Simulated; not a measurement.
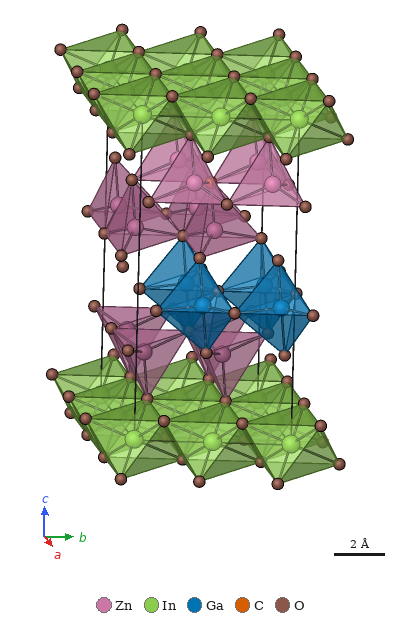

**Figure 1.** The input geometry (polyhedral view of the cell of the calculation, seen slightly off an axis; polyhedra are completed across the faces of the cell). An atom can appear more than once, as a periodic image.

Geometry relaxation, with input and output: Zn₁₂In₄Ga₄CO₂₃ (part 1 of 3)

The run: geometry relaxation of Zn₁₂In₄Ga₄CO₂₃ (defect cell, 44 atoms in the cell). Method and program: DFT PBE, scalar-relativistic, plane waves, PAW, spin-polarised.

The structure derives from a Materials Project entry.

### Input
```yaml
crystal:
  lattice:
    - [-3.336978, -5.779815, 1.0e-06]
    - [3.336978, -5.779815, 1.0e-06]
    - [0.0, -1.926605, 14.041519]
  atoms:
    - { symbol: Zn, position: [0.869515, 0.869515, 0.78291] }
    - { symbol: Zn, position: [0.8694562227, 0.3710641974, 0.7797996282], spin: 0.5 }
    - { symbol: Zn, position: [0.3623990955, 0.8829384175, 0.7823852601], spin: 0.5 }
    - { symbol: Zn, position: [0.3713866184, 0.3735899895, 0.7828583043], spin: 0.5 }
    - { symbol: Zn, position: [0.629442, 0.629442, 0.223347] }
    - { symbol: Zn, position: [0.629442, 0.129442, 0.223347] }
    - { symbol: Zn, position: [0.129442, 0.629442, 0.223347] }
    - { symbol: Zn, position: [0.129442, 0.129442, 0.223347] }
    - { symbol: Zn, position: [0.5594220176, 0.5745646539, 0.5941673695], spin: 0.5 }
    - { symbol: Zn, position: [0.567136, 0.067136, 0.597183] }
    - { symbol: Zn, position: [0.067136, 0.567136, 0.597183] }
    - { symbol: Zn, position: [0.067136, 0.067136, 0.597183] }
    - { symbol: In, position: [0.999552, 0.999552, 0.002688] }
    - { symbol: In, position: [0.999552, 0.499552, 0.002688] }
    - { symbol: In, position: [0.499552, 0.999552, 0.002688] }
    - { symbol: In, position: [0.499552, 0.499552, 0.002688] }
    - { symbol: Ga, position: [0.931414, 0.931414, 0.411517] }
    - { symbol: Ga, position: [0.931414, 0.431414, 0.411517] }
    - { symbol: Ga, position: [0.431414, 0.931414, 0.411517] }
    - { symbol: Ga, position: [0.431414, 0.431414, 0.411517] }
    - { symbol: C, position: [0.5358070889, 0.5492251928, 0.7378407579], spin: 0.5 }
    - { symbol: O, position: [0.543398, 0.043398, 0.739613] }
    - { symbol: O, position: [0.043398, 0.543398, 0.739613] }
    - { symbol: O, position: [0.043398, 0.043398, 0.739613] }
    - { symbol: O, position: [0.955124, 0.955124, 0.269256] }
    - { symbol: O, position: [0.955124, 0.455124, 0.269256] }
    - { symbol: O, position: [0.455124, 0.955124, 0.269256] }
    - { symbol: O, position: [0.455124, 0.455124, 0.269256] }
    - { symbol: O, position: [0.90764, 0.90764, 0.554161] }
    - { symbol: O, position: [0.90764, 0.40764, 0.554161] }
    - { symbol: O, position: [0.40764, 0.90764, 0.554161] }
    - { symbol: O, position: [0.40764, 0.40764, 0.554161] }
    - { symbol: O, position: [0.597866, 0.597866, 0.412804] }
    - { symbol: O, position: [0.597866, 0.097866, 0.412804] }
    - { symbol: O, position: [0.097866, 0.597866, 0.412804] }
    - { symbol: O, position: [0.097866, 0.097866, 0.412804] }
    - { symbol: O, position: [0.653052, 0.653052, 0.081688] }
    - { symbol: O, position: [0.653052, 0.153052, 0.081688] }
    - { symbol: O, position: [0.153052, 0.653052, 0.081688] }
    - { symbol: O, position: [0.153052, 0.153052, 0.081688] }
    - { symbol: O, position: [0.84586, 0.84586, 0.924839] }
    - { symbol: O, position: [0.84586, 0.34586, 0.924839] }
    - { symbol: O, position: [0.34586, 0.84586, 0.924839] }
    - { symbol: O, position: [0.34586, 0.34586, 0.924839] }
magnetization:
  spin_polarized: true
basis:
  ecutwfc: 420
  fft_grid_basis: typed
kpoints:
  mp_grid: { grid: [2, 2, 1] }
hamiltonian:
  xc: pbe
  pseudopotentials: { kind: paw }
scf:
  occupations: { method: gaussian, width: 0.05 }
output:
  forces: true
  stress: false
  eigenvalues: false
  bader: false
  write_density: false
  volumetric_format: npy
  populations: true
relax:
  adjacent_minimum: "off"
  max_steps: 30
  f_tol: 0.05
```

Run as:
```bash
dft run input.yaml --threads 4 --pin off --max-ram 10240MiB --backend cpu --events-out ev --progress --plain --runs-dir out
```

### What the program printed
```
settings of this run that can trade accuracy for cost: output.eigenvalues: false. Do not mix this run's numbers with those of runs without the same settings; the input reference describes each key
Engine: dft, aarch64-unknown-linux-gnu
Pseudopotentials: kind: paw
Pseudopotential: Zn, paw, valence charge 12, recommended cutoff 420 eV (normal), Zn.paw
Pseudopotential: In, paw, valence charge 13, recommended cutoff 420 eV (normal), In.paw
Pseudopotential: Ga, paw, valence charge 13, recommended cutoff 420 eV (normal), Ga.paw
Pseudopotential: C, paw, valence charge 4, recommended cutoff 420 eV (normal), C.paw
Pseudopotential: O, paw, valence charge 6, recommended cutoff 420 eV (normal), O.paw
Functional definition: PBE
  parameter kappa = 0.804
  parameter beta = 0.06672455060314922
  exchange = pbe_x(kappa = kappa, mu = beta*pi^2/3)
  correlation = pbe_c(beta = beta)
Crystal: 44 atoms, lattice volume = 541.641 Å³
Basis set: ecut = 420 eV, 10587 PW (Γ), exchange–correlation on 90×90×192 points (8 copies of the dense FFT grid, shifted against one another)
Bands: 241, of which v1, the nominal top of the filled ones, is band 195 counted from 1 (194 counted from 0)
Symmetry: 1 space group operations
Space group: P1 (ITA 1), of the structure as read, at distance tolerance 8.2e-5 Å
Magnetic group: BNS 1.1 (UNI 1), of the structure as read, at distance tolerance 8.2e-5 Å
k-points: 4
Non-local potential: Zn, projectors of the file, l = 0: 2, l = 1: 2, l = 2: 3, l = 3: 1
Non-local potential: In, projectors of the file, l = 0: 2, l = 1: 2, l = 2: 2, l = 3: 2
Non-local potential: Ga, projectors of the file, l = 0: 2, l = 1: 2, l = 2: 3, l = 3: 1
Non-local potential: C, projectors of the file, l = 0: 2, l = 1: 2, l = 2: 1
Non-local potential: O, projectors of the file, l = 0: 2, l = 1: 2, l = 2: 1
PAW form: soft (Blöchl's): semilocal exchange-correlation on the pseudo side does not see the compensation charge
PAW one-centre angular grid: Zn, 590 points (default); XC on 64 Gauss nodes
PAW one-centre angular grid: In, 590 points (default); XC on 64 Gauss nodes
PAW one-centre angular grid: Ga, 590 points (default); XC on 64 Gauss nodes
PAW one-centre angular grid: C, 110 points (default); XC on 64 Gauss nodes
PAW one-centre angular grid: O, 110 points (default); XC on 64 Gauss nodes
Initial density: superposition of atomic densities (chi_scale 0.1, normalization cell, long waves 75 % of neutral atoms (reshape's long-wave potential 1.75 eV rms, cloud 2.08 Å wide))
Starting moments: Σ|m| = 2.5 μB on 5 of 44 sites
Initial wavefunctions: pseudopotential atomic-orbital guess
Functional: x = pbe(κ = 0.804, μ = 0.2195149727645171), c = pbe(β = 0.06672455060314922)
SCF iter   1: F=—  HF=-90669.525480 eV  |F-HF|=—  |Δ(HF+E_count)|=         —  Δρ=6.23e-2 (↑4.54e-2 ↓6.23e-2)  dr2=7.38e1  dr2_m=2.03e0  M=0.215 μB ∫|m|=0.362 μB  β_m=0.30  ethr=3.10e-3  ⟨swp⟩=6.0  Hψ=6975  notcnv=0  defer=8
preconditioner: auto → Resta (q_TF=auto, 2.583 Å⁻¹)  ε∞=5.2  [insulator: Δε(μ)=0.159 eV  Ē_g=15.326 eV  σ=0.050 eV  W_gap=0.66  n_scr=156 (ndim 8)  ℏωp=31.5 eV  f_vac=0.002  D(μ)=43.88/eV (n_scr^D=486)  ε∞_Penn≈5.2]
spin=Collinear: Resta preconditioning applied to the charge; magnetization (m = ρ↑ − ρ↓) channel mixes plain (no charge-response kernel on spin).
SCF iter   2: F=—  HF=-90660.961906 eV  |F-HF|=—  |Δ(HF+E_count)|=    8.56e0  Δρ=3.34e-2 (↑2.78e-2 ↓3.34e-2)  dr2=1.15e1  dr2_m=7.96e-1  M=1.008 μB ∫|m|=1.024 μB  β_m=0.30  ethr=3.10e-3  ⟨swp⟩=2.2  Hψ=3336  notcnv=0  defer=316
SCF iter   3: F=—  HF=-90658.911768 eV  |F-HF|=—  |Δ(HF+E_count)|=    2.05e0  Δρ=2.10e-2 (↑1.80e-2 ↓2.10e-2)  dr2=4.58e0  dr2_m=4.02e-1  M=1.558 μB ∫|m|=1.568 μB  β_m=0.30  ethr=2.96e-3  ⟨swp⟩=2.0  Hψ=2269  notcnv=0  defer=317
SCF iter   4: F=—  HF=-90657.626149 eV  |F-HF|=—  |Δ(HF+E_count)|=    1.29e0  Δρ=9.20e-3 (↑8.97e-3 ↓9.20e-3)  dr2=6.21e-1  dr2_m=2.31e-1  M=1.887 μB ∫|m|=1.904 μB  β_m=0.30  ethr=1.17e-3  ⟨swp⟩=2.0  Hψ=2748  notcnv=0  defer=317
SCF iter   5: F=—  HF=-90657.606683 eV  |F-HF|=—  |Δ(HF+E_count)|=   1.95e-2  Δρ=6.35e-3 (↑6.35e-3 ↓5.78e-3)  dr2=1.53e-1  dr2_m=1.36e-1  M=1.981 μB ∫|m|=2.012 μB  β_m=0.30  ethr=1.59e-4  ⟨swp⟩=2.1  Hψ=3159  notcnv=0  defer=313
SCF iter   6: F=—  HF=-90657.715124 eV  |F-HF|=—  |Δ(HF+E_count)|=   1.08e-1  Δρ=4.76e-3 (↑4.76e-3 ↓4.09e-3)  dr2=5.42e-2  dr2_m=7.76e-2  M=2.000 μB ∫|m|=2.045 μB  β_m=0.30  ethr=3.92e-5  ⟨swp⟩=2.1  Hψ=2729  notcnv=0  defer=313
SCF iter   7: F=—  HF=-90657.760506 eV  |F-HF|=—  |Δ(HF+E_count)|=   4.54e-2  Δρ=3.16e-3 (↑3.16e-3 ↓2.97e-3)  dr2=6.78e-3  dr2_m=4.48e-2  M=2.002 μB ∫|m|=2.062 μB  β_m=0.30  ethr=1.39e-5  ⟨swp⟩=2.0  Hψ=2923  notcnv=0  defer=313
SCF iter   8: F=—  HF=-90657.776825 eV  |F-HF|=—  |Δ(HF+E_count)|=   1.63e-2  Δρ=2.39e-3 (↑2.26e-3 ↓2.39e-3)  dr2=1.32e-3  dr2_m=2.62e-2  M=2.009 μB ∫|m|=2.078 μB  β_m=0.30  ethr=1.74e-6  ⟨swp⟩=2.0  Hψ=3480  notcnv=0  defer=313
Mixer restart at iter 8: flushing history
spin-set hold released at iteration 8 (site moments contracting): the magnetisation degrees of freedom join the quasi-Newton model from the next iteration; the mixer history was flushed
SCF iter   9: F=—  HF=-90657.786056 eV  |F-HF|=—  |Δ(HF+E_count)|=   9.23e-3  Δρ=1.86e-3 (↑1.70e-3 ↓1.86e-3)  dr2=1.11e-3  dr2_m=1.54e-2  M=2.018 μB ∫|m|=2.093 μB  β_m=0.65  ethr=3.40e-7  ⟨swp⟩=2.0  Hψ=2794  notcnv=0  defer=313
SCF iter  10: F=—  HF=-90657.800373 eV  |F-HF|=—  |Δ(HF+E_count)|=   1.43e-2  Δρ=2.70e-4 (↑2.70e-4 ↓2.33e-4)  dr2=7.67e-4  dr2_m=2.14e-4  M=2.059 μB ∫|m|=2.153 μB  β_m=0.82  ethr=2.85e-7  ⟨swp⟩=3.0  Hψ=4337  notcnv=0  defer=313
SCF iter  11: F=—  HF=-90657.800531 eV  |F-HF|=—  |Δ(HF+E_count)|=   1.58e-4  Δρ=1.57e-4 (↑1.38e-4 ↓1.57e-4)  dr2=3.13e-4  dr2_m=7.60e-6  M=2.056 μB ∫|m|=2.154 μB  β_m=0.73  ethr=1.97e-7  ⟨swp⟩=2.0  Hψ=3106  notcnv=0  defer=313
SCF iter  12: F=-90657.800398 eV  HF=-90657.800447 eV  |F-HF|=4.89e-5  |Δ(HF+E_count)|=   8.37e-5  Δρ=5.41e-5 (↑4.48e-5 ↓5.41e-5)  dr2=3.85e-5  dr2_m=9.87e-7  M=2.056 μB ∫|m|=2.155 μB  ethr=1.60e-8  ⟨swp⟩=2.2  Hψ=6681  notcnv=0
SCF 1 converged in 12 iterations: F = -90657.800398 eV  dr2 = 3.85e-5
  greatest PAW one-centre occupation: 0.998 electrons in one spin orbital (limit 2), on the Ga atom at site 18 (counted from 0), in its partial waves of l = 2
relax step   1: F+E_penalty+E_count = -90657.80039786 eV  Δ(F+E_penalty+E_count) = +0.000e0 eV  max|allowed force component| = 5.463e-1 eV/Å  Δτ_max = 0.0000 Å  (12 SCF iters, dr2 threshold 6.25e-5 eV, accepted)
Initial density: handed on by an earlier stage of this run
Starting moments: Σ|m| = 2.5 μB on 5 of 44 sites; this step starts from the density that it was given
Initial wavefunctions: those handed on with the density
iter 1 solved again at ethr=8.34e-6 eV; its pass at ethr=3.10e-3 eV (dr2=3.25e-2 eV) is discarded
SCF iter   1: F=—  HF=-90657.864897 eV  |F-HF|=—  |Δ(HF+E_count)|=         —  Δρ=2.57e-3 (↑1.79e-3 ↓2.57e-3)  dr2=3.35e-2  dr2_m=8.19e-3  M=2.008 μB ∫|m|=2.126 μB  β_m=0.30  ethr=8.34e-6  ⟨swp⟩=2.0  Hψ=5458  notcnv=0  defer=313
preconditioner: auto → Resta (q_TF=auto, 2.583 Å⁻¹)  ε∞=5.8  [insulator: Δε(μ)=0.149 eV  Ē_g=14.340 eV  σ=0.050 eV  W_gap=0.96  n_scr=156 (ndim 8)  ℏωp=31.5 eV  f_vac=0.045  D(μ)=0.70/eV (n_scr^D=2)  ε∞_Penn≈5.8]
spin=Collinear: Resta preconditioning applied to the charge; magnetization (m = ρ↑ − ρ↓) channel mixes plain (no charge-response kernel on spin).
SCF iter   2: F=—  HF=-90657.860310 eV  |F-HF|=—  |Δ(HF+E_count)|=   4.59e-3  Δρ=1.76e-3 (↑1.24e-3 ↓1.76e-3)  dr2=1.50e-2  dr2_m=4.06e-3  M=2.011 μB ∫|m|=2.128 μB  β_m=0.60  ethr=8.34e-6  ⟨swp⟩=2.0  Hψ=1631  notcnv=0  defer=313
SCF iter   3: F=—  HF=-90657.857931 eV  |F-HF|=—  |Δ(HF+E_count)|=   2.38e-3  Δρ=2.58e-4 (↑2.20e-4 ↓2.58e-4)  dr2=9.04e-4  dr2_m=4.58e-5  M=2.016 μB ∫|m|=2.131 μB  β_m=0.57  ethr=3.85e-6  ⟨swp⟩=2.0  Hψ=2991  notcnv=0  defer=313
SCF iter   4: F=—  HF=-90657.857891 eV  |F-HF|=—  |Δ(HF+E_count)|=   4.02e-5  Δρ=9.60e-5 (↑9.01e-5 ↓9.60e-5)  dr2=2.20e-4  dr2_m=4.85e-6  M=2.017 μB ∫|m|=2.132 μB  β_m=0.69  ethr=2.32e-7  ⟨swp⟩=2.0  Hψ=3048  notcnv=0  defer=313
SCF iter   5: F=—  HF=-90657.857910 eV  |F-HF|=—  |Δ(HF+E_count)|=   1.91e-5  Δρ=5.86e-5 (↑5.05e-5 ↓5.86e-5)  dr2=6.85e-5  dr2_m=7.01e-7  M=2.018 μB ∫|m|=2.133 μB  β_m=0.63  ethr=5.65e-8  ⟨swp⟩=2.0  Hψ=2671  notcnv=0  defer=313
SCF iter   6: F=-90657.857898 eV  HF=-90657.857898 eV  |F-HF|=1.58e-7  |Δ(HF+E_count)|=   1.19e-5  Δρ=1.92e-5 (↑1.60e-5 ↓1.92e-5)  dr2=7.01e-6  dr2_m=1.05e-7  M=2.018 μB ∫|m|=2.133 μB  ethr=4.78e-9  ⟨swp⟩=2.0  Hψ=6146  notcnv=0
SCF 2 converged in 6 iterations: F = -90657.857898 eV  dr2 = 7.01e-6
relax step   2: F+E_penalty+E_count = -90657.85789820 eV  Δ(F+E_penalty+E_count) = -5.750e-2 eV  max|allowed force component| = 3.693e-1 eV/Å  Δτ_max = 0.0307 Å  (6 SCF iters, dr2 threshold 1.87e-5 eV, accepted)
SCF iter   1: F=—  HF=-90657.893274 eV  |F-HF|=—  |Δ(HF+E_count)|=         —  Δρ=3.05e-3 (↑1.86e-3 ↓3.05e-3)  dr2=3.66e-2  dr2_m=1.41e-2  M=2.000 μB ∫|m|=2.123 μB  β_m=0.30  ethr=9.59e-5  ⟨swp⟩=4.8  Hψ=4515  notcnv=0  defer=313
preconditioner: auto → Resta (q_TF=auto, 2.583 Å⁻¹)  ε∞=5.8  [insulator: Δε(μ)=0.181 eV  Ē_g=14.331 eV  σ=0.050 eV  W_gap=0.99  n_scr=156 (ndim 8)  ℏωp=31.5 eV  f_vac=0.045  D(μ)=0.32/eV (n_scr^D=0)  ε∞_Penn≈5.8]
spin=Collinear: Resta preconditioning applied to the charge; magnetization (m = ρ↑ − ρ↓) channel mixes plain (no charge-response kernel on spin).
SCF iter   2: F=—  HF=-90657.888933 eV  |F-HF|=—  |Δ(HF+E_count)|=   4.34e-3  Δρ=2.10e-3 (↑1.30e-3 ↓2.10e-3)  dr2=1.64e-2  dr2_m=7.05e-3  M=2.000 μB ∫|m|=2.124 μB  β_m=0.61  ethr=9.37e-6  ⟨swp⟩=1.0  Hψ=2224  notcnv=0  defer=313
SCF iter   3: F=—  HF=-90657.887045 eV  |F-HF|=—  |Δ(HF+E_count)|=   1.89e-3  Δρ=2.72e-4 (↑2.33e-4 ↓2.72e-4)  dr2=8.53e-4  dr2_m=6.45e-5  M=2.000 μB ∫|m|=2.125 μB  β_m=0.58  ethr=4.19e-6  ⟨swp⟩=2.0  Hψ=3000  notcnv=0  defer=313
SCF iter   4: F=—  HF=-90657.886966 eV  |F-HF|=—  |Δ(HF+E_count)|=   7.94e-5  Δρ=9.82e-5 (↑9.06e-5 ↓9.82e-5)  dr2=1.94e-4  dr2_m=7.26e-6  M=2.001 μB ∫|m|=2.125 μB  β_m=0.68  ethr=2.19e-7  ⟨swp⟩=2.0  Hψ=3080  notcnv=0  defer=313
SCF iter   5: F=—  HF=-90657.886992 eV  |F-HF|=—  |Δ(HF+E_count)|=   2.62e-5  Δρ=5.79e-5 (↑5.09e-5 ↓5.79e-5)  dr2=6.54e-5  dr2_m=1.30e-6  M=2.001 μB ∫|m|=2.125 μB  β_m=0.63  ethr=4.97e-8  ⟨swp⟩=2.0  Hψ=2671  notcnv=0  defer=313
SCF iter   6: F=—  HF=-90657.886984 eV  |F-HF|=—  |Δ(HF+E_count)|=   8.10e-6  Δρ=2.26e-5 (↑1.65e-5 ↓2.26e-5)  dr2=9.11e-6  dr2_m=2.71e-7  M=2.001 μB ∫|m|=2.125 μB  β_m=0.66  ethr=1.68e-8  ⟨swp⟩=2.0  Hψ=2757  notcnv=0  defer=313
SCF iter   7: F=-90657.886986 eV  HF=-90657.886986 eV  |F-HF|=3.07e-7  |Δ(HF+E_count)|=   1.69e-6  Δρ=8.45e-6 (↑8.21e-6 ↓8.45e-6)  dr2=1.76e-6  dr2_m=4.20e-8  M=2.001 μB ∫|m|=2.126 μB  ethr=2.19e-9  ⟨swp⟩=3.0  Hψ=4916  notcnv=0
SCF 3 converged in 7 iterations: F = -90657.886986 eV  dr2 = 1.76e-6
  greatest PAW one-centre occupation: 0.998 electrons in one spin orbital (limit 2), on the Ga atom at site 19 (counted from 0), in its partial waves of l = 2
relax step   3: F+E_penalty+E_count = -90657.88698591 eV  Δ(F+E_penalty+E_count) = -2.909e-2 eV  max|allowed force component| = 9.445e-2 eV/Å  Δτ_max = 0.0486 Å  (7 SCF iters, dr2 threshold 8.52e-6 eV, accepted)
```

Run time: the run behind this (44 atoms in its input) needed 88 s on 4 threads of Arm Neoverse V2, with a peak memory of 2.9 GiB. The host was shared, and the program was a development build.
